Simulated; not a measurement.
**The self-interstitial Zn_i (6-fold void) in ZnS (F-43m) at charge +1**

One charge state (+1) of a self-interstitial in ZnS (F-43m), run in a cell of 54 host atoms with 1 Zn put in.

Program: an electronic-structure code. Level of theory: plane-wave PAW DFT, r2SCAN; relaxation and single points of a defect supercell at fixed charge in a uniform background. Results are calculated unless marked as measured.

## Step 1: Set-up

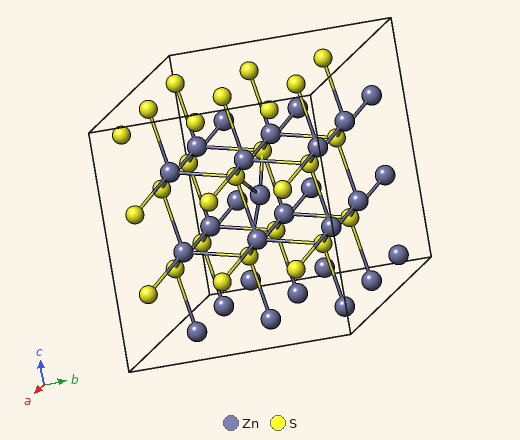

Start, viewed slightly off an axis; zinc blue, sulfur yellow. Bonds to atoms that aren't drawn are left out.

The cell holds 55 atoms: 28 Zn and 27 S. Its edges and angles: a = 11.435 Å, b = 11.435 Å, c = 11.435 Å, α = 60.0°, β = 60.0°, γ = 60.0°. It derives from ZnS (space group F-43m). Nearest the centre at fractional (0.125, 0.292, 0.792): Zn55 at 0.00 Å, Zn7 at 2.23 Å, S6 at 2.23 Å, Zn29 at 2.23 Å, S42 at 2.23 Å, S4 at 2.23 Å, Zn11 at 2.23 Å, S48 at 3.50 Å. The cell carries charge +1.

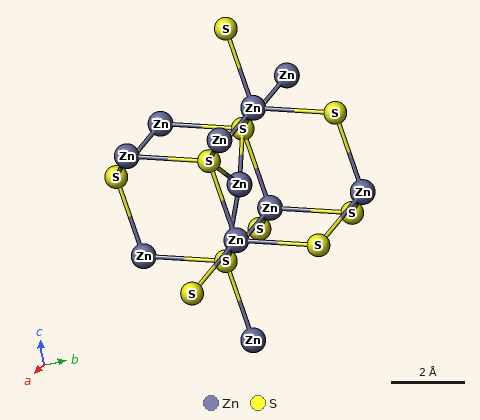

The atoms within 5 Å of the centre.

Screening for the image-charge correction: ε∞ = 6.09, ε0 = 9.21, computed on the host (DFPT, PBEsol, on the r2SCAN cell), and a cell off the functional's own equilibrium shifts the ionic part.

The cell's shortest repeat is 11.4 Å.

Spin is on, and the cell's moment is fixed at 1 μB.

## Step 2: Relaxation, r2SCAN

Each atom starts 0.05 Å or so off its site in a random direction: a symmetric start keeps its symmetry, and would miss off-centre moves and Jahn–Teller distortions. Forces are taken at one point at (¼, ¼, ¼). The cell holds 1 electron fewer than the neutral one, with a uniform background that keeps it neutral on the whole. The electron count is odd, so at least one spin is unpaired; this run locks the moment at 1 μB.

qp1_M1.relax/input.yaml

```yaml
crystal:
  lattice:
    - [0.0, 8.08548368, 8.08548368]
    - [8.08548368, 0.0, 8.08548368]
    - [8.08548368, 8.08548368, 0.0]
  atoms:
    - { symbol: Zn, position: [0.0, 0.0, 0.0] }
    - { symbol: S, position: [0.25, 0.25, 0.25] }
    - { symbol: Zn, position: [0.0, 0.0, 0.33333333] }
    - { symbol: S, position: [0.25, 0.25, 0.58333333] }
    - { symbol: Zn, position: [0.0, 0.0, 0.66666667] }
    - { symbol: S, position: [0.25, 0.25, 0.91666667] }
    - { symbol: Zn, position: [0.0, 0.33333333, 0.0] }
    - { symbol: S, position: [0.25, 0.58333333, 0.25] }
    - { symbol: Zn, position: [0.0, 0.33333333, 0.33333333] }
    - { symbol: S, position: [0.25, 0.58333333, 0.58333333] }
    - { symbol: Zn, position: [0.0, 0.33333333, 0.66666667] }
    - { symbol: S, position: [0.25, 0.58333333, 0.91666667] }
    - { symbol: Zn, position: [0.0, 0.66666667, 0.0] }
    - { symbol: S, position: [0.25, 0.91666667, 0.25] }
    - { symbol: Zn, position: [0.0, 0.66666667, 0.33333333] }
    - { symbol: S, position: [0.25, 0.91666667, 0.58333333] }
    - { symbol: Zn, position: [0.0, 0.66666667, 0.66666667] }
    - { symbol: S, position: [0.25, 0.91666667, 0.91666667] }
    - { symbol: Zn, position: [0.33333333, 0.0, 0.0] }
    - { symbol: S, position: [0.58333333, 0.25, 0.25] }
    - { symbol: Zn, position: [0.33333333, 0.0, 0.33333333] }
    - { symbol: S, position: [0.58333333, 0.25, 0.58333333] }
    - { symbol: Zn, position: [0.33333333, 0.0, 0.66666667] }
    - { symbol: S, position: [0.58333333, 0.25, 0.91666667] }
    - { symbol: Zn, position: [0.33333333, 0.33333333, 0.0] }
    - { symbol: S, position: [0.58333333, 0.58333333, 0.25] }
    - { symbol: Zn, position: [0.33333333, 0.33333333, 0.33333333] }
    - { symbol: S, position: [0.58333333, 0.58333333, 0.58333333] }
    - { symbol: Zn, position: [0.33333333, 0.33333333, 0.66666667] }
    - { symbol: S, position: [0.58333333, 0.58333333, 0.91666667] }
    - { symbol: Zn, position: [0.33333333, 0.66666667, 0.0] }
    - { symbol: S, position: [0.58333333, 0.91666667, 0.25] }
    - { symbol: Zn, position: [0.33333333, 0.66666667, 0.33333333] }
    - { symbol: S, position: [0.58333333, 0.91666667, 0.58333333] }
    - { symbol: Zn, position: [0.33333333, 0.66666667, 0.66666667] }
    - { symbol: S, position: [0.58333333, 0.91666667, 0.91666667] }
    - { symbol: Zn, position: [0.66666667, 0.0, 0.0] }
    - { symbol: S, position: [0.91666667, 0.25, 0.25] }
    - { symbol: Zn, position: [0.66666667, 0.0, 0.33333333] }
    - { symbol: S, position: [0.91666667, 0.25, 0.58333333] }
    - { symbol: Zn, position: [0.66666667, 0.0, 0.66666667] }
    - { symbol: S, position: [0.91666667, 0.25, 0.91666667] }
    - { symbol: Zn, position: [0.66666667, 0.33333333, 0.0] }
    - { symbol: S, position: [0.91666667, 0.58333333, 0.25] }
    - { symbol: Zn, position: [0.66666667, 0.33333333, 0.33333333] }
    - { symbol: S, position: [0.91666667, 0.58333333, 0.58333333] }
    - { symbol: Zn, position: [0.66666667, 0.33333333, 0.66666667] }
    - { symbol: S, position: [0.91666667, 0.58333333, 0.91666667] }
    - { symbol: Zn, position: [0.66666667, 0.66666667, 0.0] }
    - { symbol: S, position: [0.91666667, 0.91666667, 0.25] }
    - { symbol: Zn, position: [0.66666667, 0.66666667, 0.33333333] }
    - { symbol: S, position: [0.91666667, 0.91666667, 0.58333333] }
    - { symbol: Zn, position: [0.66666667, 0.66666667, 0.66666667] }
    - { symbol: S, position: [0.91666667, 0.91666667, 0.91666667] }
    - { symbol: Zn, position: [0.125, 0.291667, 0.791667] }
  host:
    repeats: [3, 3, 3]
    atoms:
      - { symbol: Zn, position: [0.0, 0.0, 0.0] }
      - { symbol: S, position: [0.75, 0.75, 0.75] }
total_charge: 1
basis:
  ecutwfc: 500
  xc_grid: 2
hamiltonian:
  xc: r2scan
  pseudopotentials: { kind: paw, paw: { folder: soft_1 } }
kpoints:
  mp_grid: { grid: [1, 1, 1], shift: [0.25, 0.25, 0.25] }
magnetization:
  spin_polarized: true
  initial_magnetization: 1
  spin_locking: { lock_magnetization: hard }
scf:
  occupations: { method: fixed }
  max_iter: 100
output:
  forces: true
  charged_corrections:
    epsilon: 6.09
    static_epsilon: 9.21
    defect_position: [0.125, 0.291667, 0.791667]
relax:
  f_tol: 0.02
  max_steps: 80
  random_displacement: { amplitude: 0.05, seed: 1256 }
checkpoint:
  write: "../qp1_M1.relax.run"
  compress: false
  write_wavefunctions: true
  write_every: 100000
```

The run is started by

```console
dft run input.yaml --threads 8 --pin off --max-ram 15073MiB --backend cpu --events-out ev --progress --plain --runs-dir out
```

Numbers of over 12 decimals in the logs are rounded to 6 here.

Log:

```text
[... repeated set-up lines and file paths are left out, and long positions are rounded to six places ...]
Warning: This run holds its total moment fixed (magnetization.spin_locking.lock_magnetization: hard) and mixes its density by anderson or broyden (scf.mixing.algorithm, typed or taken by auto). [...]
Engine: dft, aarch64-unknown-linux-gnu
Pseudopotentials: kind: paw
Pseudopotential: Zn, paw, valence charge 12, recommended cutoff 500 eV (meta_gga), soft_1/Zn.paw
Pseudopotential: S, paw, valence charge 6, recommended cutoff 500 eV (meta_gga), soft_1/S.paw
Functional definition: r2SCAN
  parameter k0 = 0.174
  parameter k1 = 0.065
  parameter a1 = 4.9479
  exchange = r2scan_x(k0 = k0, k1 = k1, a1 = a1)
  correlation = r2scan_c
Crystal: 55 atoms, lattice volume = 1057.178 Å³
Basis set: ecut = 500 eV, 26813 PW (Γ), exchange–correlation on 180×180×180 points (8 copies of the dense FFT grid, shifted against one another)
Bands: 304, of which v1, the nominal top of the filled ones, is band 249 counted from 1 (248 counted from 0)
Symmetry: 1 space group operations
k-points: 1
Non-local potential: Zn, projectors of the file, l = 0: 2, l = 1: 2, l = 2: 3, l = 3: 1
Non-local potential: S, projectors of the file, l = 0: 2, l = 1: 2, l = 2: 1
PAW form: soft (Blöchl's): semilocal exchange-correlation on the pseudo side does not see the compensation charge
PAW frozen core: Zn, regenerated for the run's functional (the file was generated under x = pbe(κ = 0.804, μ = 0.219515), c = pbe(β = 0.066725))
PAW frozen core: S, regenerated for the run's functional (the file was generated under x = pbe(κ = 0.804, μ = 0.219515), c = pbe(β = 0.066725))
PAW one-centre angular grid: Zn, 590 points (default); XC on 160 Gauss nodes
PAW one-centre angular grid: S, 302 points (default); XC on 160 Gauss nodes
Initial density: superposition of atomic densities (chi_scale 0.1, normalization cell, long waves kept (reshape's long-wave potential 0.16 eV rms))
Starting moments: Σ|m| = 1 μB on 55 of 55 sites
Initial wavefunctions: pseudopotential atomic-orbital guess
Functional: x = r2scan, c = r2scan; τ floored in thin density (d = 2e-4 eV/Å³)
SCF iter   1: F=—  HF=-117630.978963 eV  |F-HF|=—  |Δ(HF+E_count)|=         —  Δρ=3.15e-2 (↑2.97e-2 ↓3.15e-2)  dr2=2.20e1  dr2_τ=1.12e-1  dr2_m=4.84e-2  M=1.000 μB ∫|m|=1.024 μB  β_m=1.20  ethr=3.10e-3  ⟨swp⟩=6.0  Hψ=2276  notcnv=0  defer=106
preconditioner: auto → Resta (q_TF=auto, 2.406 Å⁻¹)  ε∞=5.4  [insulator: Δε(μ)=0.952 eV  Ē_g=12.170 eV  n_scr=258 (ndim 8)  ℏωp=25.5 eV  f_vac=0.000  ε∞_Penn≈5.4]
spin=Collinear: Resta preconditioning applied to the charge; magnetization (m = ρ↑ − ρ↓) channel mixes plain (no charge-response kernel on spin).
SCF iter   2: F=—  HF=-117628.260939 eV  |F-HF|=—  |Δ(HF+E_count)|=    2.72e0  Δρ=1.68e-2 (↑1.68e-2 ↓1.67e-2)  dr2=7.89e0  dr2_τ=1.39e-2  dr2_m=2.95e-3  M=1.000 μB ∫|m|=1.122 μB  β_m=1.20  ethr=3.10e-3  ⟨swp⟩=2.5  Hψ=1086  notcnv=0  defer=105  κ⁻¹=1.0e0(r=1)
SCF iter   3: F=—  HF=-117627.864254 eV  |F-HF|=—  |Δ(HF+E_count)|=   3.97e-1  Δρ=6.19e-3 (↑6.06e-3 ↓6.19e-3)  dr2=1.49e0  dr2_τ=3.57e-3  dr2_m=4.93e-3  M=1.000 μB ∫|m|=1.160 μB  β_m=1.20  ethr=1.59e-3  ⟨swp⟩=3.0  Hψ=974  notcnv=0  defer=107  κ⁻¹=3.0e-2(r=2)
SCF iter   4: F=—  HF=-117627.846592 eV  |F-HF|=—  |Δ(HF+E_count)|=   1.77e-2  Δρ=2.52e-3 (↑2.28e-3 ↓2.52e-3)  dr2=1.63e-1  dr2_τ=9.58e-4  dr2_m=6.78e-3  M=1.000 μB ∫|m|=1.133 μB  β_m=1.20  ethr=2.99e-4  ⟨swp⟩=3.0  Hψ=1140  notcnv=0  defer=107  κ⁻¹=1.1e-2(r=3)
SCF iter   5: F=—  HF=-117627.918143 eV  |F-HF|=—  |Δ(HF+E_count)|=   7.16e-2  Δρ=1.77e-3 (↑1.77e-3 ↓1.74e-3)  dr2=7.90e-2  dr2_τ=2.96e-4  dr2_m=1.69e-4  M=1.000 μB ∫|m|=1.132 μB  β_m=1.20  ethr=3.28e-5  ⟨swp⟩=3.0  Hψ=992  notcnv=0  defer=107  κ⁻¹=1.8e-3(r=4)
SCF iter   6: F=—  HF=-117627.922397 eV  |F-HF|=—  |Δ(HF+E_count)|=   4.25e-3  Δρ=5.26e-4 (↑4.82e-4 ↓5.26e-4)  dr2=8.10e-3  dr2_τ=4.53e-5  dr2_m=1.50e-4  M=1.000 μB ∫|m|=1.136 μB  β_m=1.20  ethr=1.59e-5  ⟨swp⟩=3.0  Hψ=982  notcnv=0  defer=107  κ⁻¹=6.4e-4(r=5)
SCF iter   7: F=—  HF=-117627.920928 eV  |F-HF|=—  |Δ(HF+E_count)|=   1.47e-3  Δρ=2.77e-4 (↑2.75e-4 ↓2.77e-4)  dr2=2.13e-3  dr2_τ=1.32e-5  dr2_m=4.53e-6  M=1.000 μB ∫|m|=1.136 μB  β_m=1.20  ethr=1.63e-6  ⟨swp⟩=2.0  Hψ=833  notcnv=0  defer=107  κ⁻¹=3.3e-5(r=6)
SCF iter   8: F=—  HF=-117627.923934 eV  |F-HF|=—  |Δ(HF+E_count)|=   3.01e-3  Δρ=1.27e-4 (↑1.22e-4 ↓1.27e-4)  dr2=4.07e-4  dr2_τ=1.92e-6  dr2_m=9.13e-6  M=1.000 μB ∫|m|=1.136 μB  β_m=1.20  ethr=4.29e-7  ⟨swp⟩=2.0  Hψ=1007  notcnv=0  defer=107  κ⁻¹=9.2e-6(r=7)
SCF iter   9: F=—  HF=-117627.924640 eV  |F-HF|=—  |Δ(HF+E_count)|=   7.06e-4  Δρ=1.26e-4 (↑1.26e-4 ↓1.22e-4)  dr2=3.94e-4  dr2_τ=9.21e-7  dr2_m=1.71e-6  M=1.000 μB ∫|m|=1.137 μB  β_m=1.20  ethr=8.18e-8  ⟨swp⟩=2.0  Hψ=967  notcnv=0  defer=107  κ⁻¹=2.9e-6(r=8)
SCF iter  10: F=—  HF=-117627.924485 eV  |F-HF|=—  |Δ(HF+E_count)|=   1.54e-4  Δρ=6.75e-5 (↑6.25e-5 ↓6.75e-5)  dr2=1.27e-4  dr2_τ=2.89e-7  dr2_m=3.58e-7  M=1.000 μB ∫|m|=1.136 μB  β_m=1.20  ethr=7.93e-8  ⟨swp⟩=1.5  Hψ=507  notcnv=0  defer=107  κ⁻¹=1.8e-6(r=8)
SCF iter  11: F=—  HF=-117627.924352 eV  |F-HF|=—  |Δ(HF+E_count)|=   1.34e-4  Δρ=1.66e-5 (↑1.66e-5 ↓1.66e-5)  dr2=7.68e-6  dr2_τ=3.17e-8  dr2_m=4.84e-8  M=1.000 μB ∫|m|=1.136 μB  β_m=1.20  ethr=2.56e-8  ⟨swp⟩=2.0  Hψ=890  notcnv=0  defer=107  κ⁻¹=1.5e-6(r=8)
SCF iter  12: F=-117627.924361 eV  HF=-117627.924351 eV  |F-HF|=9.88e-6  |Δ(HF+E_count)|=   3.10e-7  Δρ=1.44e-5 (↑1.44e-5 ↓1.37e-5)  dr2=2.37e-6  dr2_τ=1.26e-8  dr2_m=2.57e-8  M=1.000 μB ∫|m|=1.136 μB  ethr=1.55e-9  ⟨swp⟩=4.0  Hψ=2093  notcnv=0
SCF 1 converged in 12 iterations: F = -117627.924361 eV  dr2 = 2.37e-6
  greatest PAW one-centre occupation: 0.984 electrons in one spin orbital (limit 2), on the Zn atom at site 10 (counted from 0), in its partial waves of l = 2
relax step   1: F+E_penalty+E_count = -117627.92436130 eV  Δ(F+E_penalty+E_count) = +0.000e0 eV  max|allowed force component| = 3.604e0 eV/Å  Δτ_max = 0.0000 Å  (12 SCF iters, dr2 threshold 1.00e-5 eV, accepted)
[... the SCF cycles and remarks between the steps are left out from here to the last step ...]
relax step   2: F+E_penalty+E_count = -117629.51636559 eV  Δ(F+E_penalty+E_count) = -1.592e0 eV  max|allowed force component| = 1.901e0 eV/Å  Δτ_max = 0.1147 Å  (8 SCF iters, dr2 threshold 1.00e-4 eV, accepted)
relax step   3: F+E_penalty+E_count = -117630.18686530 eV  Δ(F+E_penalty+E_count) = -6.705e-1 eV  max|allowed force component| = 3.020e-1 eV/Å  Δτ_max = 0.1525 Å  (8 SCF iters, dr2 threshold 1.00e-4 eV, accepted)
[...]
SCF iter   4: F=—  HF=-117630.414387 eV  |F-HF|=—  |Δ(HF+E_count)|=   1.20e-4  Δρ=4.85e-5 (↑4.17e-5 ↓4.85e-5)  dr2=6.14e-5  dr2_τ=2.79e-7  dr2_m=2.26e-6  M=1.000 μB ∫|m|=1.131 μB  β_m=1.20  ethr=1.14e-7  ⟨swp⟩=2.5  Hψ=978  notcnv=0  defer=107  κ⁻¹=3.2e-3(r=3)
SCF iter   5: F=—  HF=-117630.415091 eV  |F-HF|=—  |Δ(HF+E_count)|=   7.04e-4  Δρ=2.05e-5 (↑2.05e-5 ↓1.91e-5)  dr2=1.93e-5  dr2_τ=3.68e-8  dr2_m=2.89e-7  M=1.000 μB ∫|m|=1.131 μB  β_m=1.20  ethr=1.24e-8  ⟨swp⟩=2.5  Hψ=977  notcnv=0  defer=102  κ⁻¹=1.5e-3(r=4)
SCF iter   6: F=—  HF=-117630.415095 eV  |F-HF|=—  |Δ(HF+E_count)|=   3.62e-6  Δρ=1.34e-5 (↑1.34e-5 ↓1.03e-5)  dr2=6.97e-6  dr2_τ=1.91e-8  dr2_m=1.27e-7  M=1.000 μB ∫|m|=1.131 μB  β_m=1.20  ethr=3.89e-9  ⟨swp⟩=2.0  Hψ=913  notcnv=0  defer=102  κ⁻¹=2.6e-4(r=5)
SCF iter   7: F=—  HF=-117630.415097 eV  |F-HF|=—  |Δ(HF+E_count)|=   2.59e-6  Δρ=3.44e-6 (↑3.44e-6 ↓3.29e-6)  dr2=5.00e-7  dr2_τ=3.59e-9  dr2_m=2.80e-8  M=1.000 μB ∫|m|=1.131 μB  β_m=1.20  ethr=1.40e-9  ⟨swp⟩=3.0  Hψ=1005  notcnv=0  defer=102  κ⁻¹=5.2e-5(r=6)
SCF iter   8: F=—  HF=-117630.415098 eV  |F-HF|=—  |Δ(HF+E_count)|=   2.10e-7  Δρ=2.10e-6 (↑2.08e-6 ↓2.10e-6)  dr2=2.22e-7  dr2_τ=1.04e-9  dr2_m=5.71e-10  M=1.000 μB ∫|m|=1.131 μB  β_m=1.20  ethr=1.01e-10  ⟨swp⟩=3.0  Hψ=1222  notcnv=0  defer=102  κ⁻¹=8.9e-6(r=7)
SCF iter   9: F=—  HF=-117630.415098 eV  |F-HF|=—  |Δ(HF+E_count)|=   1.32e-7  Δρ=9.83e-7 (↑9.83e-7 ↓9.82e-7)  dr2=4.37e-8  dr2_τ=2.10e-10  dr2_m=6.34e-10  M=1.000 μB ∫|m|=1.131 μB  β_m=1.20  ethr=2.01e-11  ⟨swp⟩=4.0  Hψ=2053  notcnv=0  κ⁻¹=2.8e-6(r=8)
SCF iter  10: F=-117630.415098 eV  HF=-117630.415098 eV  |F-HF|=3.42e-9  |Δ(HF+E_count)|=   3.13e-8  Δρ=6.15e-7 (↑6.15e-7 ↓5.22e-7)  dr2=1.52e-8  dr2_τ=4.37e-11  dr2_m=1.43e-10  M=1.000 μB ∫|m|=1.131 μB  ethr=8.79e-12  ⟨swp⟩=3.5  Hψ=1610  notcnv=0
SCF 14 converged in 10 iterations: F = -117630.415098 eV  dr2 = 1.52e-8
relax step  14: F+E_penalty+E_count = -117630.41509782 eV  Δ(F+E_penalty+E_count) = -1.599e-4 eV  max|allowed force component| = 3.661e-3 eV/Å  Δτ_max = 0.0251 Å  (10 SCF iters, accepted)
NSCF: frozen V_eff on 1 k-points
the band table was solved once a step of the walk had ended and its energy, with any forces and stress, was formed, with the checks that follow a solve (2647 applications of the Hamiltonian). They found nothing against the state; [...]
iter 1 solved again at ethr=3.06e-12 eV; its pass at ethr=3.10e-3 eV (dr2=1.52e-8 eV) is discarded
SCF iter   1: F=—  HF=-117630.415098 eV  |F-HF|=—  |Δ(HF+E_count)|=         —  Δρ=6.17e-7 (↑6.17e-7 ↓5.23e-7)  dr2=1.52e-8  dr2_τ=4.37e-11  dr2_m=1.44e-10  M=1.000 μB ∫|m|=1.131 μB  β_m=1.20  ethr=3.06e-12  ⟨swp⟩=2.5  Hψ=2186  notcnv=0
SCF iter   2: F=-117630.415098 eV  HF=-117630.415098 eV  |F-HF|=1.94e-9  |Δ(HF+E_count)|=   2.72e-9  Δρ=4.59e-7 (↑4.59e-7 ↓4.37e-7)  dr2=1.00e-8  dr2_τ=2.26e-11  dr2_m=8.98e-12  M=1.000 μB ∫|m|=1.131 μB  ethr=3.06e-12  ⟨swp⟩=3.0  Hψ=1331  notcnv=0
SCF 15 converged in 2 iterations: F = -117630.415098 eV  dr2 = 1.00e-8
NSCF: frozen V_eff on 1 k-points
the band table was solved once a step of the walk had ended and its energy, with any forces and stress, was formed, with the checks that follow a solve (1845 applications of the Hamiltonian). They found nothing against the state; [...]
SCF converged after 2 iterations
Stability not checked: this state was not tested for a lower state beside it, because the mixer in use, unlike msr1, does not test its closes by its own steps (another_mixer; see scf.mixing.algorithm and scf.lower_state_search)
Magnetization: 1.0000 μB (249.0000 up, 248.0000 down)
Absolute magnetization: 1.1482 μB (∫|ρ↑−ρ↓|, with the PAW one-centre terms)
Spin contamination: 0.0028 ħ² per cell (⟨S²⟩ above its minimum at these occupations)
Per-site moments (μB) at R_I (Å): [(0.00436493, 0.955630), (0.00415543, 0.956289), (0.000226804, 0.952741), [... 52 left out ...]
Free energy (F): -117630.415098 eV
Harris-Foulkes:  -117630.415098 eV  (|F-HF|=1.94e-9)
Internal energy: -117630.415098 eV  (E = F + TS)
E sigma→0 (E₀):  -117630.415098 eV
Fermi energy:    7.626930 (↑ 7.626930, ↓ 5.754933) eV
--- Per-component energies (eV) ---
  E_band       = 52.397321
  E_kinetic    = 6950.859662
  E_local      = -63408.696778  (includes V_loc(G=0)·N_el)
  E_nonlocal   = 24062.516068
  E_hartree    = 24291.962653
  E_xc         = -4221.636806
  E_vxc        = -3836.927135  (∫ρ·V_xc dr)
  E_paw        = -70314.212727  (= ΣΔE_a)
  E_vpaw       = -12485.221925  (= ΣTr[D̂ρ^β])
  E_aug_tail   = 0.001967  (compensation charges beyond the density's cutoff)
  E_vtau       = 185.941106  (kinetic-family band-sum trace: ∫τ·v_τ [+ j·A + Jᵃ·Aᵃ] dr)
  E_ewald      = -34983.132162
  E_core_change = -8.076974  (= ΣΔE_core)
  E_smearing   = -0.000000  (= −TS)
  E_closure    = 0.000000  (closes the sum)
  E_deformation_potential = 12.137880  (in the stress; not in F)
  Σ components = -117630.415098   (vs F -117630.415098, Δ=0.00e0)
--- Forces (eV/Å), atoms counted from 1 ---
  atom   1  Zn     0.00143979    -0.00186830    -0.00101199
  atom   2  S     -0.00012827     0.00169105     0.00086210
  [... 1 atom left out ...]
  atom   4  S     -0.00324404    -0.00179123     0.00302593
  [... 1 atom left out ...]
  atom   6  S      0.00108410     0.00189979     0.00117573
  atom   7  Zn     0.00115398    -0.00130031    -0.00022492
  [... 2 atoms left out ...]
  atom  10  S     -0.00276766     0.00175922    -0.00287318
  atom  11  Zn     0.00280409     0.00114871     0.00211890
  [... 5 atoms left out ...]
  atom  17  Zn    -0.00367771     0.00198142    -0.00363936
  [... 11 atoms left out ...]
  atom  29  Zn    -0.00078029    -0.00063272     0.00118091
  [... 12 atoms left out ...]
  atom  42  S      0.00304757    -0.00210371    -0.00316151
  [... 5 atoms left out ...]
  atom  48  S     -0.00320831     0.00169311    -0.00288805
  [... 6 atoms left out ...]
  atom  55  Zn     0.00243914    -0.00276517     0.00210708
  max |Σ_I F_I| component: 1.31e-3 eV/Å
--- Charged-cell corrections in eV (Makov–Payne, q = +1.000 e, ε = 9.210) ---
  F (periodic)     = -117630.415098  (uncorrected; the corrections below are reported, never added to it)
  E_corr1          = +0.221642  (monopole, q²α_M/2εL)
  F Makov-Payne    = -117630.193456  (F + E_corr1; no measured alignment; for a localised charge, not one spread in a band: unchecked)
  no potential alignment in this run, which stands beside a crystal: run the host's input off dft write-host-input, and read the two finished runs by dft place-levels (neither reads a slab, a wire or a sheet, whose cell leaves a vacuum)
--- Band table (eV) ---
  k-point 0 ↑: bands = ["-7.9424", "-7.5456", "-7.3756", "-7.3445", [... 296 left out ...] "12.9384", "12.9676", "13.0930", "13.1027"]
  k-point 0 ↓: bands = ["-7.9137", "-7.5188", "-7.3535", "-7.3163", [... 296 left out ...] "12.9816", "12.9914", "13.1055", "13.1166"]
--- Relaxed structure (14 steps of the walk, 12 accepted, 0 SCFs on fresh bases) ---
  F+E_penalty+E_count = -117630.41509782 eV   max|allowed force component| = 3.661e-3 eV/Å
  atoms:
    - { symbol: Zn, position: [0.001498, -0.004354, 0.001198] }
    - { symbol: S, position: [0.251735, 0.248122, 0.250217] }
    [... 1 atom left out ...]
    - { symbol: S, position: [0.253297, 0.248145, 0.582522] }
    [... 1 atom left out ...]
    - { symbol: S, position: [0.251128, 0.248380, 0.917409] }
    - { symbol: Zn, position: [-0.013063, 0.328662, 0.026433] }
    [... 2 atoms left out ...]
    - { symbol: S, position: [0.256976, 0.581555, 0.580404] }
    - { symbol: Zn, position: [-0.008781, 0.331877, 0.657395] }
    [... 5 atoms left out ...]
    - { symbol: Zn, position: [-0.000225, 0.665574, 0.666025] }
    [... 11 atoms left out ...]
    - { symbol: Zn, position: [0.360096, 0.328717, 0.653193] }
    [... 12 atoms left out ...]
    - { symbol: S, position: [0.916289, 0.248150, 0.919544] }
    [... 5 atoms left out ...]
    - { symbol: S, position: [0.914162, 0.581520, 0.923245] }
    [... 6 atoms left out ...]
    - { symbol: Zn, position: [0.095204, 0.390194, 0.761545] }
```

Elapsed: 7.5 min, on 8 threads of Arm Neoverse V2, shared host; peak memory 5.1 GiB.

[end of part 1 of 2]

[Logs are printed without paths, hosts, clocks, repeated set-up lines and the standing remarks that a program may print on its own settings, such as how far it seeks lower states.]

[Hosts, paths, dates, database ids (printed as entryN), source tags and the programs' standing remarks are cut or masked in the printed files.]

[A defect's name tells the site on which it was built; relaxed atoms can leave that site.]

[For some hosts the program warned that the k-mesh of the response run may be too coarse for force constants and the static dielectric constant; such warnings are not shown here.]
